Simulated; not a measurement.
**Quasiparticle gap of SnS2 (I-42d)**

How far does one-shot GW move the LDA gap of SnS2 (I-42d)?

Method: LDA, then G0W0 on it, plane waves, PAW.

### 1. Starting point

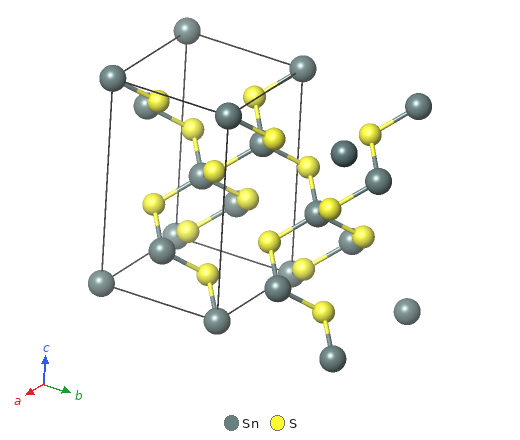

The cell as given, from a free direction (tin teal, sulfur yellow). 1×2×1 cells are drawn. This picture shows the conventional cell, with its axes. Bonds to atoms that aren't drawn are left out. Some periodic images of atoms are drawn too.

The cell and positions are those that the Materials Project relaxed with its own functionals (PBE, PBE+U or r2SCAN), kept fixed. This is not the form that SnS2 usually takes at ambient conditions.

The logs state that the PAW files were generated under PBE.

### 2. The LDA band structure

Levels along a band path and on the mesh show where this functional puts the band edges.

This step: DFT, LDA, plane waves, PAW; PAW set soft_1.

Input file input.yaml:

```yaml
crystal:
  lattice:
    - [-2.9632485248, 2.9632485248, 4.9111193577]
    - [2.9632485248, -2.9632485248, 4.9111193577]
    - [2.9632485248, 2.9632485248, -4.9111193577]
  atoms:
    - { symbol: Sn, position: [0.75, 0.25, 0.5] }
    - { symbol: Sn, position: [0.0, 0.0, 0.0] }
    - { symbol: S, position: [0.875, 0.880262, 0.505262] }
    - { symbol: S, position: [0.119738, 0.625, 0.994738] }
    - { symbol: S, position: [0.375, 0.369738, 0.494738] }
    - { symbol: S, position: [0.630262, 0.125, 0.005262] }
kpoints:
  mp_grid: { grid: [6, 6, 6] }
  band_path:
    path:
      - [[0.0, 0.0, 0.0], [0.0, 0.0, 0.5], [0.25, 0.25, 0.25], [0.0, 0.5, 0.0], [0.0, 0.0, 0.0], [0.5, 0.5, -0.5], [0.34101546, 0.65898454, -0.34101546]]
      - [[-0.34101546, 0.34101546, 0.34101546], [0.0, 0.0, 0.0]]
      - [[0.0, 0.0, 0.5], [-0.18203093, 0.18203093, 0.5]]
      - [[0.5, 0.5, -0.18203093], [0.5, 0.5, -0.5]]
    npoints: 10
hamiltonian:
  xc: lda
  pseudopotentials: { kind: paw, paw: { folder: soft_1 }, xc_functional: pbe }
scf:
  occupations: { method: fermi_dirac, width: 0.02 }
  n_extra_bands: 6
output:
  eigenvalues: true
  write_density: true
  write_potential: true
  elf: true
  volumetric_format: npy
```

The run is started by

```sh
> dft run input.yaml --threads 2 --pin off --max-ram 73728MiB --backend cuda --events-out ev --progress --plain --runs-dir out --devices 1 --max-vram 13GiB
```

Numbers of over 12 decimals in the logs are rounded to 6 here.

Output:

```text
scf.n_extra_bands = 6 over 26 filled bands (N_el = 52.0): the run solves 32 bands
GPUs: using 1 of 1 available (devices: 1).
Engine: dft, x86_64-unknown-linux-gnu
Pseudopotentials: kind: paw
Pseudopotential: Sn, paw, valence charge 14, recommended cutoff 420 eV (normal), soft_1/Sn.paw
Pseudopotential: S, paw, valence charge 6, recommended cutoff 420 eV (normal), soft_1/S.paw
Functional definition: SPW92
  exchange = slater_x
  correlation = pw_c
device memory: the entry about to start is reckoned to put 2.5 GiB on a device that reports 43.2 GiB free (of which the cap on the GPU budget leaves the run 13.0 GiB)
GPU FFT provider: cuFFT
GPU libraries: cuBLAS 13.8.2, cuFFT 12.4.0, cuSOLVER 12.3.4
Crystal: 6 atoms, lattice volume = 172.495 Å³
Basis set: ecut = 420 eV, 3365 PW (Γ)
Bands: 32, of which v1, the nominal top of the filled ones, is band 26 counted from 1 (25 counted from 0)
Symmetry: 8 space group operations
Space group: I-42d (ITA 122), of the structure as read, at distance tolerance 5.6e-5 Å
k-points: 30 of 216 (time reversal used)
Non-local potential: Sn, projectors of the file, l = 0: 2, l = 1: 2, l = 2: 2, l = 3: 1
Non-local potential: S, projectors of the file, l = 0: 2, l = 1: 2, l = 2: 1
PAW form: soft (Blöchl's): semilocal exchange-correlation on the pseudo side does not see the compensation charge
PAW frozen core: Sn, regenerated for the run's functional, and the local potential with it (the file was generated under x = pbe(κ = 0.804, μ = 0.219515), c = pbe(β = 0.066725))
PAW frozen core: S, regenerated for the run's functional, and the local potential with it (the file was generated under x = pbe(κ = 0.804, μ = 0.219515), c = pbe(β = 0.066725))
PAW one-centre angular grid: Sn, 590 points (default); XC on 64 Gauss nodes
PAW one-centre angular grid: S, 110 points (default); XC on 64 Gauss nodes
Initial density: superposition of atomic densities (chi_scale 0.1, normalization cell, long waves kept (reshape's long-wave potential 0.02 eV rms))
Initial wavefunctions: pseudopotential atomic-orbital guess
GPU buffer pool allocated for 91125 grid points (all kernels)
GPU transforms: local potential and band sums: pruned to the plane-wave sphere, on 45×45×45
Functional: x = slater, c = lda
SCF iter   1: F=—  HF=-15239.301689 eV  |F-HF|=—  |Δ(HF+E_count)|=         —  Δρ=2.85e-2  dr2=1.44e0  ethr=3.10e-3  ⟨swp⟩=9.8  Hψ=5290  notcnv=0
preconditioner: auto → Resta (q_TF=auto, 2.234 Å⁻¹)  ε∞=4.2  [insulator: Δε(μ)=1.842 eV  Ē_g=8.949 eV  σ=0.020 eV  W_gap=1.00  n_scr=34 (ndim 8)  ℏωp=16.0 eV  f_vac=0.012  D(μ)=0.00/eV (n_scr^D=0)  ε∞_Penn≈4.2]
SCF iter   2: F=—  HF=-15238.913429 eV  |F-HF|=—  |Δ(HF+E_count)|=   3.88e-1  Δρ=1.51e-2  dr2=3.84e-1  ethr=2.78e-3  ⟨swp⟩=2.0  Hψ=1249  notcnv=0  defer=16
SCF iter   3: F=—  HF=-15238.807024 eV  |F-HF|=—  |Δ(HF+E_count)|=   1.06e-1  Δρ=2.33e-3  dr2=1.25e-2  ethr=7.39e-4  ⟨swp⟩=2.6  Hψ=1380  notcnv=0  defer=60
SCF iter   4: F=—  HF=-15238.806546 eV  |F-HF|=—  |Δ(HF+E_count)|=   4.78e-4  Δρ=7.33e-4  dr2=1.11e-3  ethr=2.41e-5  ⟨swp⟩=2.3  Hψ=1501  notcnv=0  defer=60
SCF iter   5: F=—  HF=-15238.806913 eV  |F-HF|=—  |Δ(HF+E_count)|=   3.67e-4  Δρ=2.55e-4  dr2=1.04e-4  ethr=2.13e-6  ⟨swp⟩=2.4  Hψ=1586  notcnv=0  defer=60
SCF iter   6: F=—  HF=-15238.806944 eV  |F-HF|=—  |Δ(HF+E_count)|=   3.06e-5  Δρ=7.33e-5  dr2=1.25e-5  ethr=2.00e-7  ⟨swp⟩=2.0  Hψ=1607  notcnv=0  defer=60
SCF iter   7: F=—  HF=-15238.806997 eV  |F-HF|=—  |Δ(HF+E_count)|=   5.35e-5  Δρ=1.70e-5  dr2=6.74e-7  ethr=2.41e-8  ⟨swp⟩=2.0  Hψ=1702  notcnv=0  defer=60
SCF iter   8: F=-15238.806998 eV  HF=-15238.806998 eV  |F-HF|=8.11e-9  |Δ(HF+E_count)|=   2.38e-7  Δρ=4.10e-6  dr2=3.22e-8  ethr=1.92e-10  ⟨swp⟩=11.4  Hψ=4010  notcnv=0
SCF 1 converged in 8 iterations: F = -15238.806998 eV  dr2 = 3.22e-8
  greatest PAW one-centre occupation: 0.993 electrons in one spin orbital (limit 2), on the Sn atom at site 1 (counted from 0), in its partial waves of l = 2
device memory: the entry about to start is reckoned to put 1.9 GiB on a device that reports 40.9 GiB free (of which the cap on the GPU budget leaves the run 13.0 GiB)
NSCF: frozen V_eff on 94 k-points
SCF converged after 8 iterations
Free energy (F): -15238.806998 eV
Harris-Foulkes:  -15238.806998 eV  (|F-HF|=8.11e-9)
Internal energy: -15238.806998 eV  (E = F + TS)
E sigma→0 (E₀):  -15238.806998 eV
Fermi energy:    4.407809 eV
--- Per-component energies (eV) ---
  E_band       = -387.632148
  E_kinetic    = 756.807269
  E_local      = -3917.704544  (includes V_loc(G=0)·N_el)
  E_nonlocal   = 442.927805
  E_hartree    = 1757.694659
  E_xc         = -597.799642
  E_vxc        = -487.825831  (∫ρ·V_xc dr)
  E_paw        = -10761.955119  (= ΣΔE_a)
  E_vpaw       = -697.229287  (= ΣTr[D̂ρ^β])
  E_aug_tail   = 0.000562  (compensation charges beyond the density's cutoff)
  E_ewald      = -2920.240559
  E_core_change = 1.462573  (= ΣΔE_core)
  E_smearing   = -0.000000  (= −TS)
  E_closure    = -0.000000  (closes the sum)
  Σ components = -15238.806998   (vs F -15238.806998, Δ=0.00e0)
--- Band table (eV; the first three rows and the last of 30) ---
  k-point 0: bands = [... 22 lower, 2.1498, 3.2845, 3.2845, 3.5498, 5.2631, 6.4727, 6.7025, 8.6521, ... 2 higher]
  k-point 1: bands = [... 22 lower, 2.3395, 2.8861, 3.2471, 3.3331, 5.7540, 6.5156, 7.1337, 8.3873, ... 2 higher]
  k-point 2: bands = [... 22 lower, 2.7066, 2.9044, 3.1253, 3.2751, 6.0385, 6.3088, 7.5892, 8.1974, ... 2 higher]
  k-point 29: bands = [... 22 lower, 2.0805, 2.0805, 3.1744, 3.1744, 6.0710, 6.0710, 6.8145, 6.8145, ... 2 higher]
```

Wall time 12 s (1 × NVIDIA H100 80GB HBM3 (shared by 6 runs) with 2 threads of AMD EPYC 7R13 (Zen 3), shared host); peak memory 0.94 GiB; 13 s of CPU time.

In the SCF lines HF is the Harris–Foulkes energy and dr2 the Hartree energy of the density residual, in eV; the loop may stop once dr2 is under the threshold and the program's other checks hold. Hψ counts applications of the Hamiltonian.

This step gave:

| Item | Value |
| --- | --- |
| filled bands | 26 |
| gap | 1.713 eV |
| valence top at | Γ |
| conduction bottom at | Γ |
| least direct gap | 1.713 eV |

Over mesh and path the gap is 1.713 eV, direct, at k = Γ.

Electronic bands along the path, in eV, zero at the top of the highest nominally filled band:

```tsv
point	band 23	band 24	band 25	band 26	band 27	band 28	band 29	band 30
Γ	-1.40	-0.27	-0.27	0.00	1.71	2.92	3.15	5.10
X	-0.64	-0.64	-0.18	-0.18	2.37	2.37	4.40	4.40
P	-0.50	-0.50	-0.41	-0.41	2.46	2.46	4.37	4.37
N	-0.87	-0.74	-0.47	-0.22	2.69	2.93	4.32	4.50
Γ	-1.40	-0.27	-0.27	0.00	1.71	2.92	3.15	5.10
M	-1.47	-1.47	-0.38	-0.38	2.52	2.52	3.26	3.26
S	-1.20	-0.63	-0.61	-0.13	2.57	2.86	3.47	4.16
jump to S0	-1.20	-0.63	-0.61	-0.13	2.57	2.86	3.47	4.16
Γ	-1.40	-0.27	-0.27	0.00	1.71	2.92	3.15	5.10
jump to X	-0.64	-0.64	-0.18	-0.18	2.37	2.37	4.40	4.40
R	-0.75	-0.75	-0.28	-0.28	2.55	2.55	4.33	4.33
jump to G	-0.75	-0.75	-0.28	-0.28	2.55	2.55	4.33	4.33
M	-1.47	-1.47	-0.38	-0.38	2.52	2.52	3.26	3.26
```

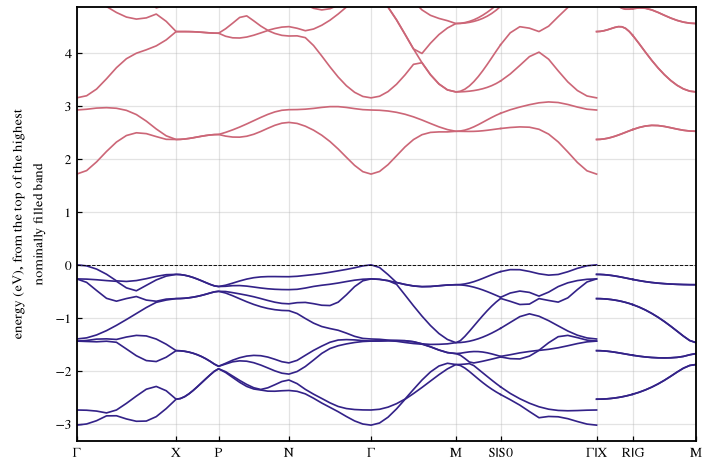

Electronic bands along the path; lines of filled and empty bands in two colours.

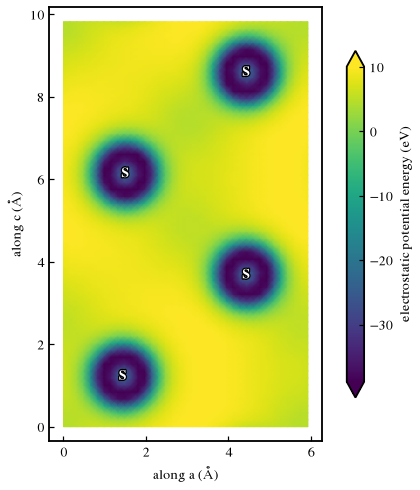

Electrostatic potential energy in the ac plane of the conventional cell at fractional y = 0.245, with atoms of S within 0.2 Å of it. With pseudopotentials it is smooth inside the atoms' cores, unlike the true potential.

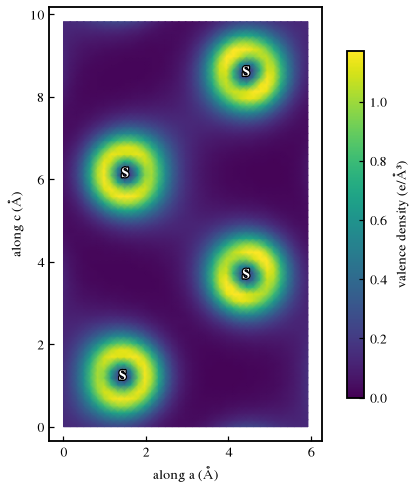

Valence density in the ac plane of the conventional cell at fractional y = 0.245, with atoms of S within 0.2 Å of it. It is the smooth field of the valence electrons, not physical close to the nuclei.

### 3. The quasiparticle correction

G0W0 replaces the xc potential by a self-energy built once from the orbitals of the start. Levels are corrected in the window of bands that the input names, at points of the mesh.

This step: G0W0 on LDA, plane waves, PAW; PAW set soft_1.

input.yaml, the sections that differ from step 2:

```yaml
kpoints:
  mp_grid: { grid: [4, 4, 4] }
scf:
  occupations: { method: fixed }
gw:
  n_empty_bands: 1025
  ecut_chi: 190.0
  qp_bands: [v2, c2]
  qp_kpoints: band_edges
  screening: { model: contour_deformation }
# crystal, hamiltonian: as in step 2
# output: removed
```

Output:

```text
GPUs: using 1 of 1 available (devices: 1).
[...]
GPU FFT provider: cuFFT
GPU libraries: cuBLAS 13.8.2, cuFFT 12.4.0, cuSOLVER 12.3.4
Crystal: 6 atoms, lattice volume = 172.495 Å³
Basis set: ecut = 420 eV, 3365 PW (Γ)
Bands: 32, of which v1, the nominal top of the filled ones, is band 26 counted from 1 (25 counted from 0)
Symmetry: 8 space group operations
[...]
k-points: 13 of 64 (time reversal used)
[...]
GPU buffer pool allocated for 91125 grid points (all kernels)
[...]
SCF iter   1: F=—  HF=-15239.300609 eV  |F-HF|=—  |Δ(HF+E_count)|=         —  Δρ=2.85e-2  dr2=1.44e0  ethr=3.10e-3  ⟨swp⟩=5.0  Hψ=1775  notcnv=0  defer=23
[...]
SCF iter   8: F=-15238.806307 eV  HF=-15238.806307 eV  |F-HF|=1.62e-8  |Δ(HF+E_count)|=   1.11e-7  Δρ=4.93e-6  dr2=4.93e-8  ethr=1.92e-10  ⟨swp⟩=11.2  Hψ=2199  notcnv=0
SCF 1 converged in 8 iterations: F = -15238.806307 eV  dr2 = 4.93e-8
[...]
NSCF: frozen V_eff on 13 k-points, pencils in batches of 32, up to order 128
the band table was solved once the SCF had ended and its energy, with any forces and stress, was formed, with the checks that follow a solve (1904 applications of the Hamiltonian). They found nothing against the state; the energy, forces and stress were not computed again (output.eigenvalues in the input reference)
[...]
NSCF: frozen V_eff on 13 k-points
G₀W₀ screening: q 1/13
[... further progress lines ...]
[...]
SCF converged after 8 iterations
Free energy (F): -15238.806307 eV
[...]
Internal energy: -15238.806307 eV  (E = F + TS)
E sigma→0 (E₀):  -15238.806307 eV
Fermi energy:    3.550109 eV
[...]
--- Band table (eV; the first three rows and the last of 13) ---
  k-point 0: bands = [... 22 lower, 2.1501, 3.2847, 3.2847, 3.5501, 5.2632, 6.4729, 6.7026, 8.6523, ... 2 higher]
  k-point 1: bands = [... 22 lower, 2.5171, 2.9135, 3.1152, 3.2363, 5.9912, 6.4665, 7.4413, 8.2277, ... 2 higher]
  k-point 2: bands = [... 22 lower, 2.9124, 2.9124, 3.3698, 3.3698, 5.9165, 5.9165, 7.9534, 7.9534, ... 2 higher]
  k-point 12: bands = [... 22 lower, 2.0807, 2.0807, 3.1747, 3.1747, 6.0712, 6.0712, 6.8146, 6.8146, ... 2 higher]
--- G₀W₀: contour deformation, 7 samples at zero and on the imaginary axis and 2 off it, 64 q-points, 1025 empty bands' worth ---
  eigenvalues of the whole cell's RPA ε∞ on this k-mesh (on a slab, of 1 + 4πα/V) = 5.3620, 5.3620, 5.8381; static W/v taken at q = 0 is 0.181368
  bands read: the sum over 1051 bands ends inside a degenerate multiplet in 5 slots, whose members it reads at an even weight; the widest, k=2: bands 1051 to 1052 (counted from 1) at 1/2 each
  gw.qp_kpoints: band_edges: 13 of 13 stored k-points solved, in 1 pass; an edge of the gap read off the rows below is read off those points alone
    ik  band        ε_KS         Σx   Σc(E_QP)       V_xc       Z   E_QP_lin       E_QP  E_QP is
     0    25      3.2847   -18.1070     1.9251   -15.4136  0.7266     2.5019     2.5164  root
     0    26      3.5501   -18.3337     1.9301   -15.6308  0.7289     2.7633     2.7773  root
     0    27      5.2632   -10.2522    -3.6128   -14.3330  0.7670     5.7341     5.7312  root
     0    28      6.4729    -9.7380    -4.1272   -14.4477  0.7564     7.0622     7.0553  root
     1    25      3.1152   -17.6658     2.1672   -14.7138  0.7213     2.3129     2.3304  root
     1    26      3.2363   -17.9157     2.1232   -14.9941  0.7225     2.4207     2.4379  root
     1    27      5.9912   -11.3704    -3.9127   -15.8047  0.7518     6.5175     6.5128  root
     1    28      6.4665   -10.2317    -4.1504   -14.9651  0.7556     7.0562     7.0493  root
     2    25      3.3698   -18.0534     2.2368   -14.9957  0.7219     2.5306     2.5488  root
     2    26      3.3698   -18.0534     2.2368   -14.9957  0.7219     2.5306     2.5488  root
     2    27      5.9165   -10.5517    -3.9238   -15.0280  0.7610     6.4742     6.4691  root
     2    28      5.9165   -10.5517    -3.9238   -15.0280  0.7610     6.4742     6.4691  root
     3    25      3.1833   -17.8925     2.0920   -15.0133  0.7234     2.3796     2.3961  root
     3    26      3.4101   -18.0888     2.0179   -15.2874  0.7258     2.6113     2.6267  root
     3    27      5.8782   -11.2513    -3.8327   -15.5867  0.7546     6.3850     6.3809  root
     3    28      6.5368   -10.3758    -4.1988   -15.1682  0.7528     7.1378     7.1304  root
     4    25      3.1329   -17.8224     2.2433   -14.7726  0.7198     2.3078     2.3264  root
     4    26      3.3538   -17.9397     2.2314   -14.8903  0.7215     2.5174     2.5357  root
     4    27      6.0390   -11.0608    -3.9801   -15.5933  0.7549     6.5968     6.5915  root
     4    28      6.2708   -10.7591    -4.1267   -15.4710  0.7560     6.8625     6.8560  root
     5    25      3.0815   -17.8408     2.3465   -14.6729  0.7171     2.2400     2.2601  root
     5    26      3.3258   -17.8103     2.2450   -14.7483  0.7208     2.4903     2.5089  root
     5    27      6.2389   -11.3999    -4.1516   -16.1296  0.7484     6.8236     6.8170  root
     5    28      6.4792   -10.7093    -4.2716   -15.5908  0.7540     7.0968     7.0890  root
     6    25      3.2075   -17.8886     2.2309   -14.8457  0.7202     2.3770     2.3954  root
     6    26      3.4061   -18.0943     2.1108   -15.1838  0.7243     2.5899     2.6064  root
     6    27      5.9257   -10.8417    -3.9515   -15.3433  0.7579     6.4810     6.4758  root
     6    28      6.3006   -10.3817    -4.1029   -15.0643  0.7586     6.8867     6.8804  root
     7    25      3.1407   -17.6529     2.2891   -14.5559  0.7186     2.3137     2.3329  root
     7    26      3.1407   -17.6529     2.2891   -14.5559  0.7186     2.3137     2.3329  root
     7    27      6.0110   -11.0152    -3.8890   -15.4370  0.7568     6.5486     6.5438  root
     7    28      6.0110   -11.0152    -3.8890   -15.4370  0.7568     6.5486     6.5438  root
     8    25      3.1511   -17.7663     2.1735   -14.7946  0.7212     2.3352     2.3529  root
     8    26      3.1511   -17.7663     2.1735   -14.7946  0.7212     2.3352     2.3529  root
     8    27      5.9147   -11.5664    -3.7687   -15.8290  0.7545     6.4125     6.4086  root
     8    28      6.3439   -10.0582    -4.1125   -14.7623  0.7578     6.9424     6.9356  root
     9    25      3.0690   -17.7348     2.3817   -14.5293  0.7163     2.2247     2.2452  root
     9    26      3.3726   -18.0072     2.2073   -14.9857  0.7219     2.5406     2.5585  root
     9    27      6.1199   -11.0786    -4.0504   -15.7015  0.7552     6.6984     6.6924  root
     9    28      6.2834   -10.4528    -4.1501   -15.1993  0.7588     6.8867     6.8799  root
    10    25      3.0444   -17.8372     2.1653   -14.8799  0.7206     2.2347     2.2524  root
    10    26      3.4385   -17.9934     2.2039   -14.9706  0.7223     2.6017     2.6195  root
    10    27      6.1530   -11.1833    -4.0866   -15.8382  0.7518     6.7275     6.7214  root
    10    28      6.5594   -10.8533    -4.3240   -15.7987  0.7503     7.1892     7.1808  root
    11    25      3.2302   -17.8150     2.3187   -14.6748  0.7190     2.3891     2.4087  root
    11    26      3.2302   -17.8150     2.3187   -14.6748  0.7190     2.3891     2.4087  root
    11    27      6.1733   -10.9338    -4.0661   -15.5754  0.7563     6.7548     6.7487  root
    11    28      6.1733   -10.9338    -4.0661   -15.5754  0.7563     6.7548     6.7487  root
    12    25      3.1747   -17.8362     2.4190   -14.5807  0.7163     2.3174     2.3382  root
    12    26      3.1747   -17.8362     2.4190   -14.5807  0.7163     2.3174     2.3382  root
    12    27      6.0712   -10.4315    -4.0622   -15.0910  0.7619     6.6749     6.6685  root
    12    28      6.0712   -10.4315    -4.0622   -15.0910  0.7619     6.6749     6.6685  root
```

The job ended after 3.4 min (1 × NVIDIA H100 80GB HBM3 (shared by 6 runs) with 2 threads; peak memory 4.2 GiB; 4.8 min of CPU time).

This step gave:

| Quantity | Value |
| --- | --- |
| bands summed | 1051 |
| RPA ε∞ on this mesh (eigenvalues) | 5.362, 5.362, 5.838 |
| plane waves in the screening matrix | 1023 |
| q-points in the mesh | 64 |
| G0W0 gap over the corrected points | 2.954 eV |
| k of the valence top | 0, 0, 0 |
| k of the conduction bottom | 0, 0, 0 |
| starting gap on the mesh | 1.713 eV |
| Z at the valence top | 0.7289 |
| Z at the conduction bottom | 0.7670 |
| least direct G0W0 gap over the corrected points | 2.954 eV |

Over all 13 irreducible mesh points the G0W0 gap is 2.954 eV, direct, at k = Γ. The LDA gap of this run on the mesh is 1.713 eV. The two states that bound the G0W0 gap lie that far apart at the start, so the correction of the gap is 2.954 − 1.713 = +1.241 eV. The start of this run differs from the step before in mesh (6×6×6 and 4×4×4).

Labels follow the order of the start: v1 is the top filled band, c1 the lowest empty one; levels that stay degenerate share a row, the window can cut a multiplet, doubted levels are not marked in this list, bands outside the window were not corrected, and the list may be a part of the corrected levels. Levels before and after the correction, in eV, zero at the valence-band top of each column:

```tsv
	conduction bottom	valence top
Kohn-Sham	1.71	0.00
G0W0	2.95	0.00
```

```tsv
	level	occupation	energy (eV)
Kohn-Sham	Γ v2	2	-0.265
Kohn-Sham	Γ v1	2	0.000
Kohn-Sham	Γ c1	0	1.713
Kohn-Sham	Γ c2	0	2.923
G0W0	Γ v2	2	-0.261
G0W0	Γ v1	2	0.000
G0W0	Γ c1	0	2.954
G0W0	Γ c2	0	4.278
```

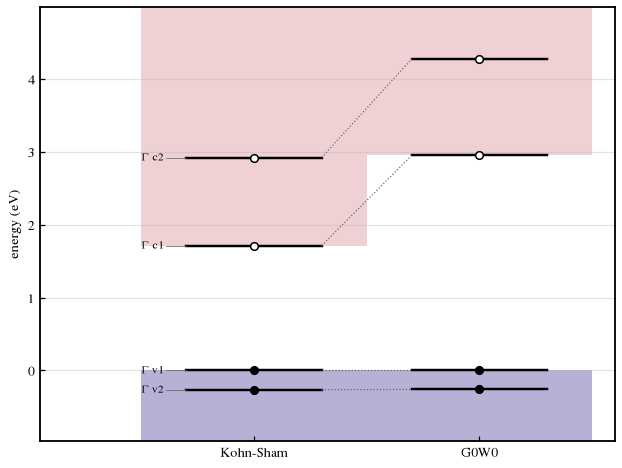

Levels before and after the correction. Shaded: valence and conduction bands. Filled marks are occupied levels, open marks empty ones.

The parts of the quasiparticle energy for the two states that bound the G0W0 gap, in eV on the run's own scale (QP = start + Σx + Σc − Vxc, with Σc at the quasiparticle energy):

```tsv
edge	k	band	start	Σx	Σc	Vxc	Z	QP
valence top	Γ	26	3.550	−18.334	1.930	−15.631	0.729	2.777
conduction bottom	Γ	27	5.263	−10.252	−3.613	−14.333	0.767	5.731
```

(Continued in part 2 of 2.)

[Paths, hosts, dates, memory and timing lines, banners, echoed tables and standing remarks are left out of the program output.]

[Logs are printed without paths, hosts, clocks, repeated set-up lines and the standing remarks that a program may print on its own settings, such as how far it seeks lower states.]

[Runs of the session that timed out or met a known fault of the program may be left out.]

[Cells called generated may have been cut or substituted from an entry of the Crystallography Open Database or the Materials Project.]

[Hosts, paths, dates, database ids (printed as entryN), source tags and the programs' standing remarks are cut or masked in the printed files.]

[Where an RPA ε∞ is given, it is that of the G0W0 mesh and is not shown converged in it. Names of k-points follow the symmetry that the program found, which can be lower than the space group named. Band edges on a path are those of the sampled points; other points can move an edge, and change direct to indirect where valleys lie close.]

[Hybrid gaps are those of their k-mesh and are not shown converged in it.]
